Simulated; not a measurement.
**SiHBr (triplet): one geometry, many settings**

Aim: run SiHBr (triplet) at one geometry under a spread of methods and options, and see what each costs and gives.

Computed with an electronic-structure code, Gaussian basis. Level: the settings change from run to run.

21 further runs of the same task are left out: 11 that didn't finish, 10 set aside as unsound or not needed.

## (1) The system

The geometry is a PBE0/def2-TZVP stationary point (not a proven minimum) of the parent state, kept for this charge and spin. No spin-orbit coupling is included. The filled d shell of Br may be among the frozen orbitals whatever the setting's name suggests; the logs give the count.

3 atoms, charge 0, spin multiplicity 3.

Atoms are counted from 1 here; the program's logs count them from 0.

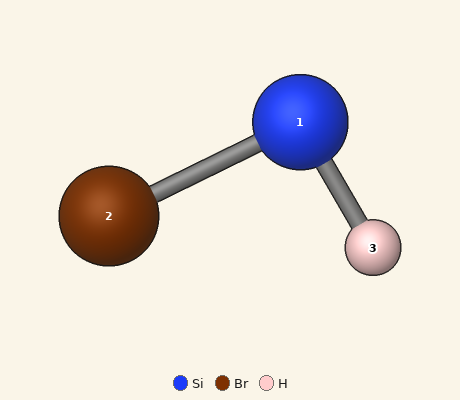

The structure; silicon blue, bromine brown, hydrogen pink; atoms are numbered from 1 in the order of the file.

Coordinates:

```xyz
3
BrHSi
Si    0.00000   -0.09610    1.64204
Br    0.00000    0.01586   -0.60017
H     0.00000    1.42018    1.82402
```

## (2) CCSD/cc-pVDZ

in.yaml reads:

```yaml
crystal:
  periodic: [false, false, false]
  atoms:
    - {symbol: Si, position_ang: [0.000000, -0.096101, 1.642041]}
    - {symbol: Br, position_ang: [0.000000, 0.015864, -0.600171]}
    - {symbol: H, position_ang: [0.000000, 1.420182, 1.824017]}
basis:
  gaussian: {orbitals: cc-pVDZ}
magnetization: {spin_polarized: true, initial_magnetization: 2}
hamiltonian: {xc: {name: PBE}}
correlation: {method: ccsd, electrons: outside_noble_gas}
```

Launch:

```sh
$ dft run in.yaml --threads 1 --pin off --events-out ev --progress --plain --max-ram 2393MiB
```

Output, cut to the lines that bear on the results:

```text
Functional definition: PBE
  name "PBE"
  cite "Perdew, Burke & Ernzerhof, Phys. Rev. Lett. 77, 3865 (1996) doi:10.1103/PhysRevLett.77.3865"
  parent pbe
[...]
543 factors; integrals over basis functions are off by at most 1.3e-3 eV
[...]
mean field -77922.95435075 eV, -2863.6157543145 hartree, gradient 7.1e-6 eV, S^2 2.002726; 0 other end points of the search recorded, 0 dependent functions left out
19 core orbitals not correlated: weight in the atoms' cores, before any rotation towards them, 1.000 or more for the frozen orbitals, at most 0.000 for the correlated occupied ones
reference -77874.31102127 eV, -2861.8281449280 hartree; 7, 5 occupied and 24, 26 virtual orbitals, 543 factors
second order -5.25014135 eV of doubles, -0.31703173 eV of singles
cycle   1  -5.82263561 eV  change   -2.7e-1 eV  update   7.0e-2
[...]
cycle  11  -6.02650602 eV  change   -3.8e-7 eV  update   1.3e-5
Total energy: -77880.33752729 eV, -2862.0496149392 hartree
```

Run time: 1.7 s. Hardware: 1 thread of Arm Neoverse V2, shared host.

From the report: ⟨S²⟩ of the determinant 2.003 (pure triplet: 2.00); correlation -6.0265 eV; T1 0.028; largest double amplitude 0.03. The orbitals are Kohn-Sham ones, so correlation energy and T1 don't compare with those on Hartree-Fock orbitals.

## (3) CCSD(T) on UHF/cc-pVDZ

in.yaml: that of step 2 with these lines changed.

```diff
@@ -9,3 +9,2 @@
 magnetization: {spin_polarized: true, initial_magnetization: 2}
-hamiltonian: {xc: {name: PBE}}
-correlation: {method: ccsd, electrons: outside_noble_gas}
+correlation: {method: ccsd_t, electrons: all}
```

Launched as before.

Output, cut to the lines that bear on the results:

```text
Functional definition: HF
  name "HF"
  cite "Fock, Z. Phys. 61, 126 (1930) doi:10.1007/BF01340294"
  parent pbe
[...]
543 factors; integrals over basis functions are off by at most 1.3e-3 eV
[...]
mean field -77875.04587174 eV, -2861.8551501846 hartree, gradient 2.4e-6 eV, S^2 2.007780; 2 other end points of the search recorded, 0 dependent functions left out
determinant -77875.04587174 eV, -2861.8551501846 hartree, with singles and doubles -77881.26116326 eV, -2862.0835579349 hartree
determinant -77872.12167995 eV, -2861.7476881182 hartree, with singles and doubles -77878.33044722 eV, -2861.9758561069 hartree
determinant -77871.81359893 eV, -2861.7363663496 hartree, with singles and doubles -77878.12796348 eV, -2861.9684149668 hartree
reference -77875.04587174 eV, -2861.8551501846 hartree; 26, 24 occupied and 24, 26 virtual orbitals, 543 factors
second order -5.58205246 eV of doubles, -0.00000000 eV of singles
cycle   1  -6.21505052 eV  change    2.4e-4 eV  update   2.0e-3
[...]
cycle   7  -6.21644230 eV  change    1.0e-5 eV  update   1.3e-5
perturbative correction -0.16708815 eV, -0.0061403764 hartree
Total energy: -77881.42940219 eV, -2862.0897406017 hartree
```

Wall time 12 s (1 thread of Arm Neoverse V2, shared host); peak memory 0.27 GiB.

From the report: ⟨S²⟩ of the determinant 2.008 (pure triplet: 2.00); correlation -6.3835 eV; T1 0.012; largest double amplitude 0.03.

## (4) CCSDT(Q)/B on ROHF/6-31G

in.yaml reads:

```yaml
crystal:
  periodic: [false, false, false]
  atoms:
    - {symbol: Si, position_ang: [0.000000, -0.096101, 1.642041]}
    - {symbol: Br, position_ang: [0.000000, 0.015864, -0.600171]}
    - {symbol: H, position_ang: [0.000000, 1.420182, 1.824017]}
basis:
  gaussian: {orbitals: 6-31G}
magnetization: {spin_polarized: false, initial_magnetization: 2}
correlation: {method: ccsdt_q_b, electrons: outside_noble_gas}
accuracy: high
scf: {omitted_lower_state_checks: [cluster_reference]}
output: {forces: true}
```

The command is unchanged.

Output, cut to the lines that bear on the results:

```text
Functional definition: HF
  name "HF"
  cite "Fock, Z. Phys. 61, 126 (1930) doi:10.1007/BF01340294"
  parent pbe
[...]
742 factors; integrals over basis functions are off by at most 4.6e-9 eV
[...]
mean field -77864.41652745 eV, -2861.4645289867 hartree, gradient 1.7e-8 eV, S^2 2.000000; 0 other end points of the search recorded, 0 dependent functions left out
19 core orbitals not correlated: weight in the atoms' cores, before any rotation towards them, 1.000 or more for the frozen orbitals, at most 0.000 for the correlated occupied ones
reference -77864.41652745 eV, -2861.4645289867 hartree; 7, 5 occupied and 18, 20 virtual orbitals, 742 factors
second order -1.87709507 eV of doubles, -0.02355951 eV of singles
cycle   1  -2.21040526 eV  change   -3.1e-1 eV  update   6.8e-2
[...]
cycle  26  -2.46832322 eV  change   2.6e-10 eV  update  6.7e-10
perturbative correction 0.00101688 eV, 0.0000373695 hartree
[...]
Total energy: -77866.88383380 eV, -2861.5552008225 hartree
Atom 0 at     0.000000    -0.096101     1.642041 Å, force     0.000000     0.577611     1.123561 eV/Å
Atom 1 at     0.000000     0.015864    -0.600171 Å, force    -0.000000    -0.528386    -2.050414 eV/Å
Atom 2 at     0.000000     1.420182     1.824017 Å, force     0.000000    -0.049225     0.926853 eV/Å
Dipole moment:     0.000000    -0.055088     0.466065 e Å
Checks for a lower state left out: cluster_reference
```

Wall time 68 s (1 thread of Arm Neoverse V2, shared host); peak memory 1.2 GiB.

From the report: correlation -2.4673 eV; T1 0.024; largest double amplitude 0.04.

## (5) The runs in one table

Where basis and cores are those of an earlier UCCSDT(Q)/cc-pVDZ run (-77880.7728 eV), and the state is the same kind, the miss against it is given.

| level | correlated | functions | energy (eV) | from UCCSDT(Q) (meV) | time |
| --- | --- | --- | --- | --- | --- |
| CCSD/cc-pVDZ (on PBE orbitals) | outside noble gas | 50 | -77880.3375 | 435.2 | 1.7 s |
| CCSD(T) on UHF/cc-pVDZ | all | 50 | -77881.4294 |  | 12 s |
| CCSDT(Q)/B on ROHF/6-31G | outside noble gas | 44 | -77866.8838 |  | 68 s |

## (6) Results

| quantity | value |
| --- | --- |
| runs | 3 |
| quickest | CCSD/cc-pVDZ (on PBE orbitals), 1.7 s |
| slowest | CCSDT(Q)/B on ROHF/6-31G, 68 s |

In words: Total energies in different bases, with other cores or another treatment of relativity can't be set against each other. CCSDT(Q)/B on ROHF/6-31G took 40 times as long as CCSD/cc-pVDZ (on PBE orbitals); the jobs differ in more than the method. Cores frozen from Kohn-Sham orbitals shift the total energy.
